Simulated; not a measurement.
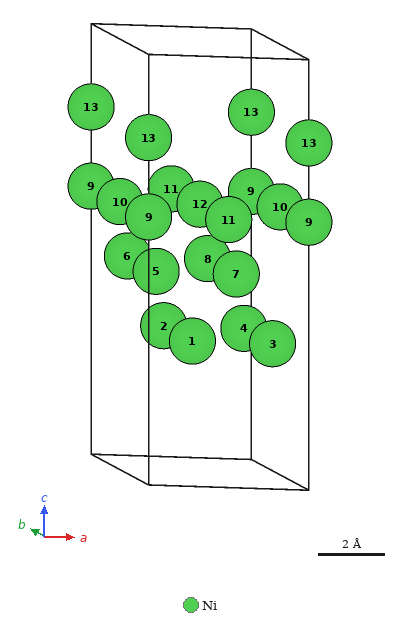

Figure 1. The input geometry (spheres-only view of the cell of the calculation, with the vacuum cut short, seen slightly off an axis; atoms are numbered from 1 in the order of the input). An atom can appear more than once, as a periodic image.

# Geometry relaxation of Ni (part 1 of 4)

- system: Ni (slab, 13 atoms in the cell)
- method: DFT PBE, scalar-relativistic, plane waves, PAW, PAW set soft_1, spin-polarised

The structure derives from an entry of the Crystallography Open Database. The input holds or restrains some coordinates. Forces given for the steps count only the free coordinates. Figures and captions count atoms from 1; the log counts them from 0 in places.

**Input**
```yaml
crystal:
  lattice:
    - [4.9764658027, 0.0, 0.0]
    - [-2.4882329014, 4.3097458062, 0.0]
    - [0.0, 0.0, 19.4896931242]
  atoms:
    - { symbol: Ni, position: [0.3333333333, 0.1666666667, 0.2052366846], spin: 0.83 }
    - { symbol: Ni, position: [0.3333333333, 0.6666666667, 0.2052366846], spin: 0.83 }
    - { symbol: Ni, position: [0.8333333333, 0.1666666667, 0.2052366846], spin: 0.83 }
    - { symbol: Ni, position: [0.8333333333, 0.6666666667, 0.2052366846], spin: 0.83 }
    - { symbol: Ni, position: [0.1666666667, 0.3333333333, 0.3075879373], spin: 0.89 }
    - { symbol: Ni, position: [0.1666666667, 0.8333333333, 0.3075879373], spin: 0.89 }
    - { symbol: Ni, position: [0.6666666667, 0.3333333333, 0.3075879373], spin: 0.89 }
    - { symbol: Ni, position: [0.6666666667, 0.8333333333, 0.3075879373], spin: 0.89 }
    - { symbol: Ni, position: [0.0, 0.0, 0.4099445319], spin: 0.83 }
    - { symbol: Ni, position: [0.0, 0.5, 0.4099445319], spin: 0.83 }
    - { symbol: Ni, position: [0.5, 0.0, 0.4099445319], spin: 0.83 }
    - { symbol: Ni, position: [0.5, 0.5, 0.4099445319], spin: 0.83 }
    - { symbol: Ni, position: [0.0, 0.0, 0.5371912763], spin: 2.0 }
basis:
  ecutwfc: 420
kpoints:
  mp_grid: { grid: [6, 6, 1] }
hamiltonian:
  xc: pbe
  pseudopotentials: { kind: paw, paw: { folder: soft_1 } }
scf:
  occupations: { method: gaussian, width: 0.1 }
output:
  forces: true
  eigenvalues: true
  populations: true
  write_density: true
  write_potential: true
  elf: true
  volumetric_format: npy
magnetization:
  spin_polarized: true
relax:
  adjacent_minimum: "off"
  f_tol: 0.025
  max_steps: 16
  constraints:
    - { sites: [0, 1, 2, 3, 4, 5, 6, 7, 8, 9, 10, 11] }
    - { sites: [12], fix: xy }
efield:
  axis: 3
  dipole_correction: true
  ramp_width: 0.04
```

Command:
```bash
dft run input.yaml --threads 8 --pin off --max-ram 22528MiB --backend cpu --events-out ev --progress --plain --runs-dir out
```

**What the program printed**
```
Engine: dft, aarch64-unknown-linux-gnu
Pseudopotentials: kind: paw
Pseudopotential: Ni, paw, valence charge 18, recommended cutoff 420 eV (normal), [file]
Functional definition: PBE
  parameter kappa = 0.804
  parameter beta = 0.06672455060314922
  exchange = pbe_x(kappa = kappa, mu = beta*pi^2/3)
  correlation = pbe_c(beta = beta)
Crystal: 13 atoms, lattice volume = 418.001 Å³
Basis set: ecut = 420 eV, 8195 PW (Γ), exchange–correlation on 72×72×270 points (8 copies of the dense FFT grid, shifted against one another)
Bands: 148, of which v1, the nominal top of the filled ones, is band 117 counted from 1 (116 counted from 0)
Symmetry: 6 space group operations
k-points: 7 of 36 (time reversal used)
Non-local potential: Ni, projectors of the file, l = 0: 3, l = 1: 2, l = 2: 3, l = 3: 1
PAW form: soft (Blöchl's): semilocal exchange-correlation on the pseudo side does not see the compensation charge
PAW one-centre angular grid: Ni, 590 points (default); XC on 64 Gauss nodes
Initial density: superposition of atomic densities (neutral atoms: chi_scale 0, normalization atom)
Starting moments: Σ|m| = 12.2 μB on 13 of 13 sites
Initial wavefunctions: pseudopotential atomic-orbital guess
Functional: x = pbe(κ = 0.804, μ = 0.2195149727645171), c = pbe(β = 0.06672455060314922)
SCF iter   1: F=—  HF=-75898.203966 eV  |F-HF|=—  |Δ(HF+E_count)|=         —  Δρ=2.24e-2 (↑1.14e-2 ↓2.24e-2)  dr2=2.37e1  dr2_m=4.15e-1  M=11.433 μB ∫|m|=11.989 μB  β_m=1.00  ethr=3.10e-3  p=0.000 e·Å  D=6.91e-6 V/Å  ΔV_dip=-0.00 eV  dr2_dipole=4.30e0  V_vac-E_F(+/−)=7.05/7.05 eV  ⟨swp⟩=8.4  Hψ=9882  notcnv=0  defer=102
Mixer restart at iter 1: flushing history
efield: sawtooth ramp at fractional position 0.8512 (placed from the atoms, in the widest stretch of the axis that holds none; the zero of the levels goes with the place), width 0.0400; the density the first Hamiltonian is built on has a dipole p = 0.000 e·Å; the dipole correction subtracts the counter field D = 6.91e-6 V/Å, which shifts the + side's vacuum level by -0.00 eV against the − side's; the planar-averaged density in the ramp window peaks in size at 9.6e-6 e/Å³
preconditioner: auto → LDOS  [metal: Δε(μ)=0.007 eV  Ē_g=7.203 eV  σ=0.100 eV  W_gap=0.04  n_scr=92 (ndim 8)  ℏωp=20.7 eV  f_vac=0.566  D(μ)=34.50/eV (n_scr^D=376)]
spin=Collinear: LDOS preconditioning applied to the charge; magnetization (m = ρ↑ − ρ↓) channel mixes plain (no charge-response kernel on spin).
SCF iter   2: F=—  HF=-75899.512867 eV  |F-HF|=—  |Δ(HF+E_count)|=    1.31e0  Δρ=1.21e-2 (↑1.21e-2 ↓1.03e-2)  dr2=6.00e0  dr2_m=9.06e-2  M=10.845 μB ∫|m|=11.980 μB  β_m=0.35  ethr=3.10e-3  p=0.086 e·Å  D=3.71e-2 V/Å  ΔV_dip=-0.72 eV  dr2_dipole=1.45e0  V_vac-E_F(+/−)=5.55/6.27 eV  ⟨swp⟩=2.5  Hψ=3355  notcnv=0  defer=251
density mixer auto → msr1: a metal under ldos (density of states about μ 3.60 of a free-electron gas's, 92 screened modes)
SCF iter   3: F=—  HF=-75904.834744 eV  |F-HF|=—  |Δ(HF+E_count)|=    5.32e0  Δρ=8.10e-3 (↑8.10e-3 ↓8.08e-3)  dr2=3.56e-1  dr2_m=2.04e-1  M=10.541 μB ∫|m|=11.972 μB  β_m=0.41  ethr=2.56e-3  p=0.149 e·Å  D=6.43e-2 V/Å  ΔV_dip=-1.25 eV  dr2_dipole=3.61e-2  V_vac-E_F(+/−)=4.46/5.71 eV  ⟨swp⟩=2.4  Hψ=2991  notcnv=0  defer=257
SCF iter   4: F=—  HF=-75907.226472 eV  |F-HF|=—  |Δ(HF+E_count)|=    2.39e0  Δρ=1.04e-2 (↑5.08e-3 ↓1.04e-2)  dr2=3.61e-1  dr2_m=1.88e-1  M=10.400 μB ∫|m|=11.828 μB  β_m=0.70  ethr=1.52e-4  p=0.165 e·Å  D=7.16e-2 V/Å  ΔV_dip=-1.40 eV  dr2_dipole=4.97e-2  V_vac-E_F(+/−)=4.04/5.44 eV  ⟨swp⟩=2.1  Hψ=3344  notcnv=0  defer=263
SCF iter   5: F=—  HF=-75908.518021 eV  |F-HF|=—  |Δ(HF+E_count)|=    1.29e0  Δρ=5.52e-3 (↑5.52e-3 ↓3.54e-3)  dr2=1.34e-1  dr2_m=4.16e-2  M=10.195 μB ∫|m|=11.575 μB  β_m=0.74  ethr=1.52e-4  p=0.130 e·Å  D=5.62e-2 V/Å  ΔV_dip=-1.10 eV  dr2_dipole=3.61e-3  V_vac-E_F(+/−)=4.05/5.15 eV  ⟨swp⟩=2.3  Hψ=3795  notcnv=0  defer=263
SCF iter   6: F=—  HF=-75908.749805 eV  |F-HF|=—  |Δ(HF+E_count)|=         —  Δρ=6.36e-3 (↑3.06e-3 ↓6.36e-3)  dr2=3.73e-1  dr2_m=6.77e-2  M=9.599 μB ∫|m|=10.878 μB  β_m=0.74  ethr=5.73e-5  p=0.121 e·Å  D=5.25e-2 V/Å  ΔV_dip=-1.02 eV  dr2_dipole=1.48e-1  V_vac-E_F(+/−)=4.04/5.07 eV  ⟨swp⟩=2.0  Hψ=3396  notcnv=0  defer=281
SCF iter   7: F=—  HF=-75908.732288 eV  |F-HF|=—  |Δ(HF+E_count)|=   1.75e-2  Δρ=3.55e-3 (↑2.73e-3 ↓3.55e-3)  dr2=1.41e-1  dr2_m=6.41e-3  M=9.558 μB ∫|m|=10.817 μB  β_m=0.73  ethr=5.73e-5  p=0.138 e·Å  D=5.99e-2 V/Å  ΔV_dip=-1.17 eV  dr2_dipole=2.83e-2  V_vac-E_F(+/−)=3.81/4.98 eV  ⟨swp⟩=2.0  Hψ=3363  notcnv=0  defer=280
SCF iter   8: F=—  HF=-75908.733295 eV  |F-HF|=—  |Δ(HF+E_count)|=   1.01e-3  Δρ=1.90e-3 (↑1.16e-3 ↓1.90e-3)  dr2=2.74e-2  dr2_m=2.22e-3  M=9.593 μB ∫|m|=10.839 μB  β_m=0.63  ethr=5.73e-5  p=0.150 e·Å  D=6.49e-2 V/Å  ΔV_dip=-1.27 eV  dr2_dipole=8.08e-3  V_vac-E_F(+/−)=3.72/4.99 eV  ⟨swp⟩=2.0  Hψ=3077  notcnv=0  defer=282
SCF iter   9: F=—  HF=-75908.728439 eV  |F-HF|=—  |Δ(HF+E_count)|=   4.86e-3  Δρ=8.56e-4 (↑5.62e-4 ↓8.56e-4)  dr2=3.99e-3  dr2_m=6.01e-4  M=9.596 μB ∫|m|=10.839 μB  β_m=0.65  ethr=1.17e-5  p=0.157 e·Å  D=6.79e-2 V/Å  ΔV_dip=-1.32 eV  dr2_dipole=2.11e-5  V_vac-E_F(+/−)=3.68/5.00 eV  ⟨swp⟩=2.0  Hψ=3100  notcnv=0  defer=280
SCF iter  10: F=—  HF=-75908.730719 eV  |F-HF|=—  |Δ(HF+E_count)|=   2.28e-3  Δρ=6.36e-4 (↑3.81e-4 ↓6.36e-4)  dr2=2.82e-3  dr2_m=1.53e-4  M=9.599 μB ∫|m|=10.841 μB  β_m=0.64  ethr=1.71e-6  p=0.158 e·Å  D=6.84e-2 V/Å  ΔV_dip=-1.33 eV  dr2_dipole=2.90e-4  V_vac-E_F(+/−)=3.66/4.99 eV  ⟨swp⟩=3.1  Hψ=4329  notcnv=0  defer=280
SCF iter  11: F=—  HF=-75908.732922 eV  |F-HF|=—  |Δ(HF+E_count)|=   2.20e-3  Δρ=3.11e-4 (↑2.11e-4 ↓3.11e-4)  dr2=5.91e-4  dr2_m=7.21e-5  M=9.608 μB ∫|m|=10.848 μB  β_m=0.56  ethr=1.21e-6  p=0.160 e·Å  D=6.91e-2 V/Å  ΔV_dip=-1.35 eV  dr2_dipole=2.22e-6  V_vac-E_F(+/−)=3.65/5.00 eV  ⟨swp⟩=2.1  Hψ=3445  notcnv=0  defer=277
SCF iter  12: F=—  HF=-75908.733045 eV  |F-HF|=—  |Δ(HF+E_count)|=   1.23e-4  Δρ=1.93e-4 (↑4.86e-5 ↓1.93e-4)  dr2=1.11e-4  dr2_m=3.62e-5  M=9.615 μB ∫|m|=10.856 μB  β_m=0.78  ethr=2.52e-7  p=0.160 e·Å  D=6.95e-2 V/Å  ΔV_dip=-1.35 eV  dr2_dipole=1.66e-5  V_vac-E_F(+/−)=3.66/5.01 eV  ⟨swp⟩=2.0  Hψ=3562  notcnv=0  defer=277
SCF iter  13: F=—  HF=-75908.733202 eV  |F-HF|=—  |Δ(HF+E_count)|=   1.57e-4  Δρ=2.60e-4 (↑8.74e-5 ↓2.60e-4)  dr2=2.85e-4  dr2_m=5.11e-5  M=9.610 μB ∫|m|=10.851 μB  β_m=0.89  ethr=4.75e-8  p=0.161 e·Å  D=6.97e-2 V/Å  ΔV_dip=-1.36 eV  dr2_dipole=1.19e-5  V_vac-E_F(+/−)=3.65/5.01 eV  ⟨swp⟩=2.7  Hψ=3598  notcnv=0  defer=277
SCF iter  14: F=—  HF=-75908.733322 eV  |F-HF|=—  |Δ(HF+E_count)|=   1.20e-4  Δρ=1.15e-4 (↑4.14e-5 ↓1.15e-4)  dr2=1.03e-4  dr2_m=1.16e-5  M=9.611 μB ∫|m|=10.852 μB  β_m=0.86  ethr=4.75e-8  p=0.161 e·Å  D=6.95e-2 V/Å  ΔV_dip=-1.35 eV  dr2_dipole=2.57e-9  V_vac-E_F(+/−)=3.65/5.01 eV  ⟨swp⟩=2.1  Hψ=3570  notcnv=0  defer=277
SCF iter  15: F=—  HF=-75908.733363 eV  |F-HF|=—  |Δ(HF+E_count)|=   4.02e-5  Δρ=1.02e-4 (↑4.11e-5 ↓1.02e-4)  dr2=7.27e-5  dr2_m=5.80e-6  M=9.609 μB ∫|m|=10.850 μB  β_m=0.75  ethr=4.38e-8  p=0.161 e·Å  D=6.96e-2 V/Å  ΔV_dip=-1.36 eV  dr2_dipole=5.22e-6  V_vac-E_F(+/−)=3.65/5.01 eV  ⟨swp⟩=2.0  Hψ=3545  notcnv=0  defer=277
SCF iter  16: F=—  HF=-75908.733354 eV  |F-HF|=—  |Δ(HF+E_count)|=   8.60e-6  Δρ=2.75e-5 (↑1.30e-5 ↓2.75e-5)  dr2=3.38e-6  dr2_m=6.58e-7  M=9.609 μB ∫|m|=10.850 μB  β_m=0.85  ethr=3.11e-8  p=0.161 e·Å  D=6.96e-2 V/Å  ΔV_dip=-1.36 eV  dr2_dipole=4.05e-7  V_vac-E_F(+/−)=3.65/5.01 eV  ⟨swp⟩=2.0  Hψ=3303  notcnv=0  defer=277
SCF iter  17: F=—  HF=-75908.733356 eV  |F-HF|=—  |Δ(HF+E_count)|=   1.65e-6  Δρ=2.95e-5 (↑1.27e-5 ↓2.95e-5)  dr2=4.94e-6  dr2_m=5.69e-7  M=9.610 μB ∫|m|=10.851 μB  β_m=0.85  ethr=1.44e-9  p=0.161 e·Å  D=6.95e-2 V/Å  ΔV_dip=-1.36 eV  dr2_dipole=3.62e-7  V_vac-E_F(+/−)=3.65/5.01 eV  ⟨swp⟩=3.0  Hψ=4275  notcnv=0  defer=277
SCF iter  18: F=—  HF=-75908.733356 eV  |F-HF|=—  |Δ(HF+E_count)|=   8.15e-7  Δρ=1.38e-5 (↑8.94e-6 ↓1.38e-5)  dr2=1.31e-6  dr2_m=1.21e-7  M=9.610 μB ∫|m|=10.851 μB  β_m=0.89  ethr=1.44e-9  p=0.161 e·Å  D=6.95e-2 V/Å  ΔV_dip=-1.35 eV  dr2_dipole=8.03e-10  V_vac-E_F(+/−)=3.65/5.01 eV  ⟨swp⟩=2.0  Hψ=3091  notcnv=0  defer=277
SCF iter  19: F=-75908.733339 eV  HF=-75908.733357 eV  |F-HF|=1.81e-5  |Δ(HF+E_count)|=   5.61e-7  Δρ=4.53e-5 (↑1.09e-5 ↓4.53e-5)  dr2=1.49e-5  dr2_m=1.38e-6  M=9.610 μB ∫|m|=10.851 μB  ethr=5.61e-10  p=0.161 e·Å  D=6.95e-2 V/Å  ΔV_dip=-1.36 eV  dr2_dipole=3.65e-6  V_vac-E_F(+/−)=3.65/5.01 eV  ⟨swp⟩=19.4  Hψ=20924  notcnv=0
SCF 1 converged in 19 iterations: F = -75908.733339 eV  dr2 = 1.49e-5
  greatest PAW one-centre occupation: 1.002 electrons in one spin orbital (limit 2), on the Ni atom at site 12 (counted from 0), in its partial waves of l = 1
relax step   1: F+E_penalty+E_count = -75908.73333895 eV  Δ(F+E_penalty+E_count) = +0.000e0 eV  max|allowed force component| = 1.871e0 eV/Å  Δτ_max = 0.0000 Å  (19 SCF iters, dr2 threshold 1.56e-5 eV, accepted)
Initial density: handed on by an earlier stage of this run
Starting moments: Σ|m| = 12.2 μB on 13 of 13 sites; this step starts from the density that it was given
Initial wavefunctions: those handed on with the density
iter 1 solved again at ethr=1.39e-4 eV; its pass at ethr=3.10e-3 eV (dr2=3.25e-1 eV) is discarded
```

Cost: the PBE relaxation behind this (13 atoms in its input) took 3.9 min (wall time) on 8 threads of Arm Neoverse N1, with a peak memory of 2.7 GiB. The host was shared, so the time is rough. The program was a development build.
